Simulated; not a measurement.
# The substitutional impurity Be_B in BP (F-43m) at charge 0, part 2 of 3

Aim: the structure, spin and electronic states of Be_B in BP (F-43m) with charge 0. The model is a cell of 64 host atoms with 1 B taken out and 1 Be put in.

Plane-wave PAW DFT, r2SCAN; relaxation and single points of a defect supercell.

So far: Set-up; Relaxation, r2SCAN.

### 2. Relaxation, r2SCAN (continued)

Level of this step: plane-wave PAW DFT, r2SCAN; relaxation of all atoms of a defect supercell.

Step by step:

| step | energy less that of the first step (eV) | largest force component (eV/Å) |
| --- | --- | --- |
| 1 | 0.0000 | 1.9797 |
| 2 | -1.5940 | 0.8540 |
| 3 | -1.8415 | 1.5514 |
| 4 | -2.0410 | 0.2551 |
| 5 | -2.0755 | 0.0501 |
| 6 | -2.0765 | 0.0150 |
| 7 | -2.0766 | 0.0051 |

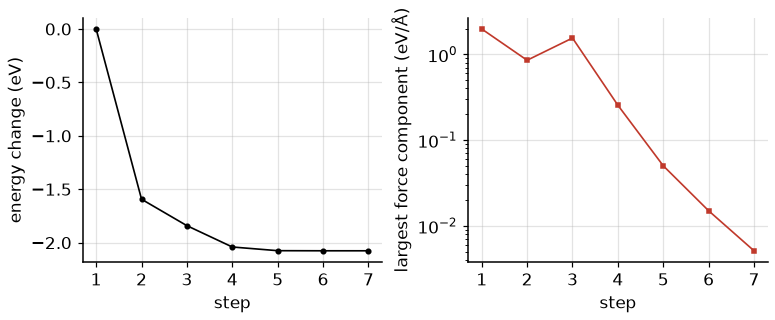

Energy and largest force along the relaxation.

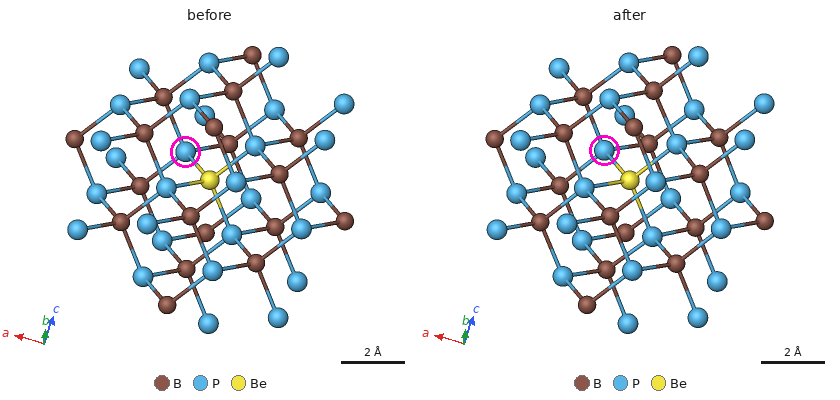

Before and after: the atoms that start within 5 Å of the centre. P46, which moves most, is ringed if it is among them.

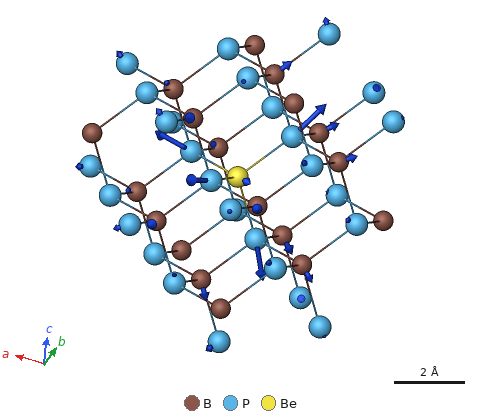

Displacements in the relaxation from the typed sites near the centre, exaggerated, the mean shift taken out; the longest in the cell stands for 0.09 Å.

The atoms that moved most (Å, from the sites as typed, ahead of the random displacement, the mean shift of all atoms taken out):

| atom | dx | dy | dz | length |
| --- | --- | --- | --- | --- |
| P46 | 0.053 | 0.053 | 0.053 | 0.092 |
| P31 | -0.039 | 0.056 | -0.039 | 0.079 |
| P53 | 0.056 | -0.039 | -0.039 | 0.078 |
| P8 | -0.039 | -0.039 | 0.056 | 0.078 |
| B58 | -0.015 | 0.014 | -0.021 | 0.030 |
| B34 | -0.015 | -0.021 | 0.014 | 0.030 |
| B51 | 0.014 | -0.021 | -0.015 | 0.030 |
| B60 | 0.014 | -0.015 | -0.021 | 0.030 |

The largest force component ends at 0.0051 eV/Å, within the tolerance of 0.01 eV/Å. The energy fell by 2.08 eV, counted from the randomly displaced start.

Neighbours of Be57 at the end:

| atom | distance (Å) |
| --- | --- |
| P53 | 2.035 |
| P8 | 2.035 |
| P31 | 2.035 |
| P46 | 2.078 |
| B28 | 3.216 |
| B19 | 3.216 |
| B50 | 3.216 |
| B60 | 3.233 |
| B12 | 3.233 |
| B58 | 3.233 |
| B27 | 3.233 |
| B51 | 3.233 |
| B34 | 3.233 |
| B59 | 3.236 |
| B44 | 3.236 |
| B42 | 3.236 |

### 3. Single point on the relaxed structure

The relaxed structure is kept and the sampling changed to a 2×2×2 shifted mesh. This run also reports how far each state near the gap is spread, and the spin density at the nuclei.

The sampling is now a 2×2×2 shifted mesh.

File q0_M1.point/input.yaml:

```yaml
crystal:
  checkpoint: "../q0_M1.relax_smeared.run"
  host: checkpoint
basis:
  ecutwfc: 500
  xc_grid: 2
hamiltonian:
  xc: r2scan
kpoints:
  mp_grid: { grid: [2, 2, 2], shift: [0.5, 0.5, 0.5] }
magnetization:
  spin_polarized: true
  initial_magnetization: 1
  spin_locking: { lock_magnetization: hard }
scf:
  occupations: { method: fermi_dirac, width: 0.01 }
  max_iter: 100
output:
  forces: true
  eigenvalues: true
  charged_corrections:
    epsilon: 9.31
    static_epsilon: 9.42
    defect_position: [0.5, 0.5, 0.5]
  eigenstates: { localisation: true }
  populations: true
  efg: {}
  band_densities: [{ bands: [v1, v1] }, { bands: [c1, c1] }]
  write_density: true
  write_potential: true
  volumetric_format: npy
checkpoint:
  read: "../q0_M1.relax_smeared.run"
  write: "../q0_M1.point.run"
  compress: false
  write_wavefunctions: false
  write_every: 100000
```

The run is started by

```
dft run input.yaml --threads 4 --pin off --max-ram 9420MiB --backend cpu --events-out ev --progress --plain --runs-dir out
```

Numbers of over 12 decimals in the logs are rounded to 6 here.

Log:

```text
[...]
crystal.checkpoint: the structure is that of <dir>, a `relax` run, at its step 7: its result, under r2scan at a charge of 0 e; 64 atoms read, 0 with a starting moment; crystal.structure_sha256 for this input is
[...]
Crystal: 64 atoms, lattice volume = 746.904 Å³
Basis set: ecut = 500 eV, 18949 PW (Γ), exchange–correlation on 144×144×144 points (8 copies of the dense FFT grid, shifted against one another)
Bands: 192, of which v1, the nominal top of the filled ones, is band 128 counted from 1 (127 counted from 0)
Symmetry: 1 space group operations
[...]
k-points: 4 of 8 (time reversal used)
[...]
Stability of the state it starts from, as read at its close in the collinear treatment: not read, because the mixer in use, unlike msr1, does not test its closes by its own steps (another_mixer); its run was given moments
Starting moments: Σ|m| = 1 μB on 64 of 64 sites; this step starts from the density that it was given
[...]
SCF iter   1: F=—  HF=-29269.115294 eV  |F-HF|=—  |Δ(HF+E_count)|=         —  Δρ=1.95e-3 (↑1.71e-3 ↓1.95e-3)  dr2=1.07e-1  dr2_τ=1.50e-3  dr2_m=2.31e-3  M=1.000 μB ∫|m|=1.069 μB  β_m=1.20  ethr=4.24e-5  ⟨swp⟩=5.1  Hψ=11740  notcnv=0
[...]
spin=Collinear: Resta preconditioning applied to the charge; magnetization (m = ρ↑ − ρ↓) channel mixes plain (no charge-response kernel on spin).
SCF iter   2: F=—  HF=-29269.105906 eV  |F-HF|=—  |Δ(HF+E_count)|=   9.39e-3  Δρ=1.27e-3 (↑1.27e-3 ↓1.26e-3)  dr2=5.49e-2  dr2_τ=9.14e-5  dr2_m=3.07e-5  M=1.000 μB ∫|m|=1.044 μB  β_m=1.20  ethr=4.20e-5  ⟨swp⟩=2.1  Hψ=2049  notcnv=0  κ⁻¹=1.0e0(r=1)
[...]
SCF iter  11: F=-29269.094670 eV  HF=-29269.094670 eV  |F-HF|=3.04e-9  |Δ(HF+E_count)|=   1.84e-9  Δρ=4.89e-7 (↑4.40e-7 ↓4.89e-7)  dr2=5.25e-9  dr2_τ=3.57e-10  dr2_m=6.65e-11  M=1.000 μB ∫|m|=1.037 μB  ethr=4.83e-12  ⟨swp⟩=8.4  Hψ=7208  notcnv=0
SCF 1 converged in 11 iterations: F = -29269.094670 eV  dr2 = 5.25e-9
[...]
this state was not tested for a lower state beside it, because the mixer in use, unlike msr1, does not test its closes by its own steps (another_mixer; see scf.mixing.algorithm and scf.lower_state_search)
SCF converged after 11 iterations
Magnetization: 1.0000 μB (128.0000 up, 127.0000 down)
Absolute magnetization: 1.0376 μB (∫|ρ↑−ρ↓|, with the PAW one-centre terms)
[...]
Per-site moments (μB) at R_I (Å): [(0.00899876, 0.809603), (0.00716418, 0.808484), (0.00865286, 0.808225), [... 61 left out ...]
Free energy (F): -29269.094670 eV
[...]
Internal energy: -29269.088664 eV  (E = F + TS)
E sigma→0 (E₀):  -29269.091667 eV
Entropy (-TS):   -0.006007 eV (-0.094 meV/atom)
Fermi energy:    8.911574 (↑ 10.018180, ↓ 8.878294) eV
[...]
--- Forces (eV/Å), atoms counted from 1 ---
  atom   1  B      0.07084178     0.06988505     0.07005596
  atom   2  B      0.09337460     0.09092548     0.06684053
  [... 5 atoms left out ...]
  atom   8  P     -0.07779686    -0.07436522    -0.12419129
  [... 3 atoms left out ...]
  atom  12  B      0.10283058     0.13963136     0.05805988
  [... 14 atoms left out ...]
  atom  27  B      0.10443075     0.05680253     0.14202966
  [... 3 atoms left out ...]
  atom  31  P     -0.07734401    -0.12669593    -0.07627778
  [... 10 atoms left out ...]
  atom  42  B      0.02071981     0.08389452     0.08350319
  [... 1 atom left out ...]
  atom  44  B      0.08465928     0.02478231     0.08457646
  [... 1 atom left out ...]
  atom  46  P     -0.12235822    -0.12609957    -0.12437503
  [... 6 atoms left out ...]
  atom  53  P     -0.12309882    -0.07294752    -0.07603859
  [... 3 atoms left out ...]
  atom  57  Be     0.08454995     0.08195624     0.08446929
  [... 1 atom left out ...]
  atom  59  B      0.08511441     0.08485817     0.02159304
  [... 5 atoms left out ...]
  max |Σ_I F_I| component: 1.96e-3 eV/Å
--- PAW observables at the nuclei: V_zz in 10²¹ V/m², potentials from the cell's mean, atoms counted from 1 ---
  [... 14 lines on atoms farther from the defect left out ...]
  atom   8  P  V_zz =    -6.251125   η = 0.1564   by run symmetry: allowed
            electrostatic potential = -1495.973294 V   contact ρ = 15990.883133 e/Å³   contact ρ_s (e/Å³): all electrons +0.037920, valence +0.013545
  [... 6 lines on atoms farther from the defect left out ...]
  atom  12  B  V_zz =    -0.207122   η = 0.7515   by run symmetry: allowed
[...]
atom  27  B  V_zz =    -0.205769   η = 0.7567   by run symmetry: allowed
[...]
atom  31  P  V_zz =    -6.225353   η = 0.1588   by run symmetry: allowed
[...]
atom  42  B  V_zz =    -0.189192   η = 0.7764   by run symmetry: allowed
[...]
atom  44  B  V_zz =    -0.187102   η = 0.8020   by run symmetry: allowed
[...]
atom  46  P  V_zz =    -3.982641   η = 0.0036   by run symmetry: allowed
[...]
atom  53  P  V_zz =    -6.258983   η = 0.1554   by run symmetry: allowed
[...]
atom  57  Be V_zz =    +0.182146   η = 0.0183   by run symmetry: allowed
[...]
atom  59  B  V_zz =    -0.188961   η = 0.7838   by run symmetry: allowed
[...]
--- Band table (eV; the first three rows and the last of 8) ---
[...]
[... further k-points left out ...]
--- Löwdin populations: 64 sites ---
  site symbol       q [e]    m [muB]
     0      B      3.6828     0.0146
     1      B      3.6833     0.0118
  [... 5 atoms left out ...]
     7      P      4.7656     0.0314
  [... 3 atoms left out ...]
    11      B      3.6834     0.0149
  [... 14 atoms left out ...]
    26      B      3.6835     0.0150
  [... 3 atoms left out ...]
    30      P      4.7650     0.0322
  [... 10 atoms left out ...]
    41      B      3.6813     0.0193
  [... 1 atom left out ...]
    43      B      3.6812     0.0195
  [... 1 atom left out ...]
    45      P      4.7093     0.0965
  [... 6 atoms left out ...]
    52      P      4.7658     0.0311
  [... 3 atoms left out ...]
    56     Be      0.6075     0.0015
  [... 1 atom left out ...]
    58      B      3.6813     0.0193
  [... 5 atoms left out ...]
  spilling = 0.009666 (of n_electrons = 255.000000)
--- Band densities, each state counted as filled ---
  window                                       electrons  max residual (eV)  cut levels
  bands: [v1, v1]                    1.000000 + 1.000000             3.0e-4           1
  bands: [c1, c1]                    1.000000 + 1.000000             1.4e-4           2
```

Elapsed: 69 s, on 4 threads of Intel Xeon 6975P-C (Granite Rapids), shared host; peak memory 4.2 GiB.

Under r2SCAN at a 2×2×2 shifted mesh the largest force component on this structure is 0.15 eV/Å, so it isn't at rest in these settings.

States next to the filling edge at the first k-point, on the run's own zero (eigenstates.tsv). The participation number counts the atoms that a state is spread over, of 64; bands count from 0.

| spin | band | energy (eV) | occupation | participation | largest share on | share |
| --- | --- | --- | --- | --- | --- | --- |
| down | 121 | 7.733 | 1.00 | 46.9 | B1 | 0.06 |
| down | 122 | 7.974 | 1.00 | 18.1 | P8 | 0.17 |
| down | 123 | 7.994 | 1.00 | 55.2 | B17 | 0.03 |
| down | 124 | 8.213 | 1.00 | 45.0 | P53 | 0.05 |
| down | 125 | 8.303 | 1.00 | 40.6 | P46 | 0.08 |
| down | 126 | 8.860 | 0.86 | 44.5 | P53 | 0.06 |
| down | 127 | 9.043 | 0.00 | 43.1 | P46 | 0.08 |
| down | 128 | 11.121 | 0.00 | 61.0 | B3 | 0.02 |
| down | 129 | 11.146 | 0.00 | 60.9 | P29 | 0.02 |
| down | 130 | 11.204 | 0.00 | 60.2 | B1 | 0.03 |
| down | 131 | 11.633 | 0.00 | 62.6 | P61 | 0.02 |
| up | 122 | 7.922 | 1.00 | 18.7 | P8 | 0.17 |
| up | 123 | 7.961 | 1.00 | 55.2 | B17 | 0.02 |
| up | 124 | 8.175 | 1.00 | 44.3 | P53 | 0.05 |
| up | 125 | 8.221 | 1.00 | 41.8 | P46 | 0.08 |
| up | 126 | 8.826 | 1.00 | 46.7 | P53 | 0.05 |
| up | 127 | 8.945 | 1.00 | 49.2 | P46 | 0.06 |
| up | 128 | 11.104 | 0.00 | 61.0 | B3 | 0.02 |
| up | 129 | 11.133 | 0.00 | 60.9 | P29 | 0.02 |
| up | 130 | 11.189 | 0.00 | 60.3 | P64 | 0.03 |
| up | 131 | 11.612 | 0.00 | 62.6 | P61 | 0.02 |
| up | 132 | 11.643 | 0.00 | 63.0 | P62 | 0.02 |

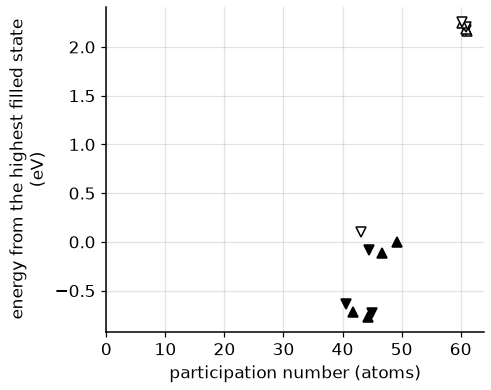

States next to the filling edge at the first k-point: energy against spread. Filled marks are occupied, open marks empty; triangles up and down are the spins.

Löwdin populations of the atoms near the centre, and their excess over far atoms of the same element, which can also hold differences between inequivalent host sites (the log counts sites from 0):

| atom | distance from the centre (Å) | electrons | excess |
| --- | --- | --- | --- |
| Be57 | 0.02 | 0.608 | - |
| P31 | 2.04 | 4.765 | 0.528 |
| P8 | 2.04 | 4.766 | 0.529 |
| P53 | 2.05 | 4.766 | 0.529 |
| P46 | 2.05 | 4.709 | 0.473 |
| B42 | 3.22 | 3.681 | -0.006 |
| B59 | 3.22 | 3.681 | -0.006 |
| B44 | 3.22 | 3.681 | -0.006 |

The atoms' spheres hold 0.56 of the 1 μB, none over 0.04 μB.

Isotropic hyperfine couplings from the contact spin densities (Fermi contact term with core polarisation, no dipolar part), the largest:

| atom | isotope | distance from the centre (Å) | contact spin density (e/Å³) | A (MHz) |
| --- | --- | --- | --- | --- |
| P46 | 31P | 2.05 | 0.167 | 44.8 |
| P31 | 31P | 2.04 | 0.0394 | 10.6 |
| P8 | 31P | 2.04 | 0.0379 | 10.2 |
| P53 | 31P | 2.05 | 0.0374 | 10.0 |
| P47 | 31P | 4.96 | 0.0291 | 7.8 |
| P48 | 31P | 4.96 | 0.0291 | 7.8 |
| P45 | 31P | 4.96 | 0.0290 | 7.8 |
| P23 | 31P | 3.75 | -0.0110 | -2.9 |
| P21 | 31P | 3.75 | -0.0110 | -2.9 |
| P24 | 31P | 3.75 | -0.0110 | -2.9 |

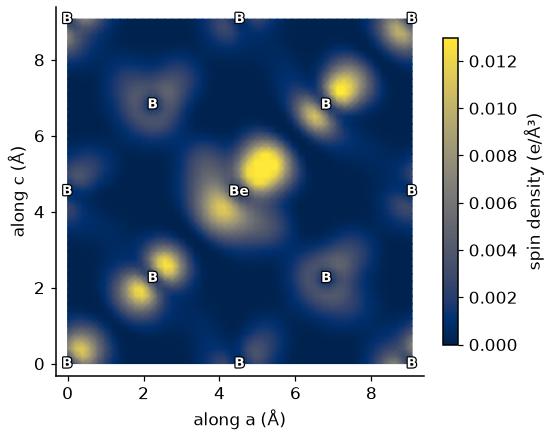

Spin density in the ac plane at fractional y = 0.500, through the centre, with atoms of B and Be within 0.45 Å of it.

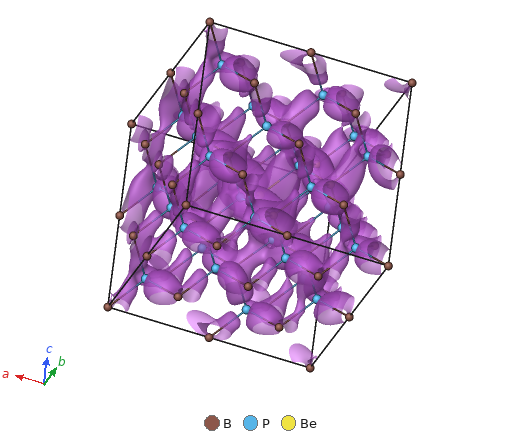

Surface of spin density = 0.0021 e/Å³, which holds about 70 % of the integral of its size. Bonds to atoms that aren't drawn are left out.

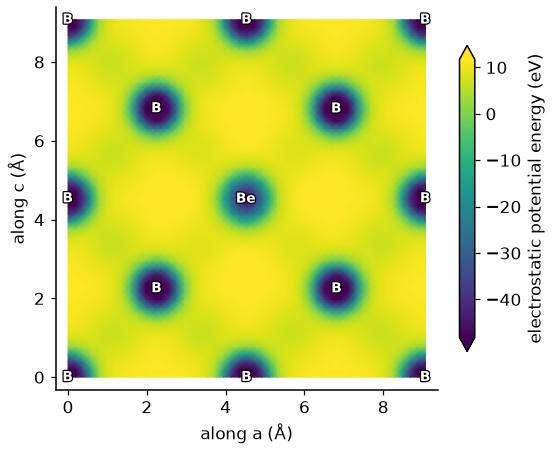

Electrostatic potential energy in the ac plane at fractional y = 0.500, through the centre, with atoms of B and Be within 0.45 Å of it. With pseudopotentials it is smooth inside the atoms' cores, unlike the true potential.

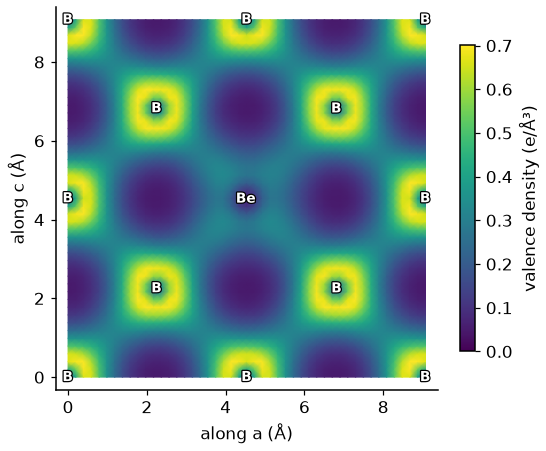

Valence density in the ac plane at fractional y = 0.500, through the centre, with atoms of B and Be within 0.45 Å of it. It is the smooth field of the valence electrons, not physical close to the nuclei.

(Continued in part 3 of 3.)

[Logs are printed without paths, hosts, clocks, repeated set-up lines and the standing remarks that a program may print on its own settings, such as how far it seeks lower states.]

[Hosts, paths, dates, database ids (printed as entryN), source tags and the programs' standing remarks are cut or masked in the printed files.]

[A defect's name tells the site on which it was built; relaxed atoms can leave that site.]

[For some hosts the program warned that the k-mesh of the response run may be too coarse for force constants and the static dielectric constant; such warnings are not shown here.]
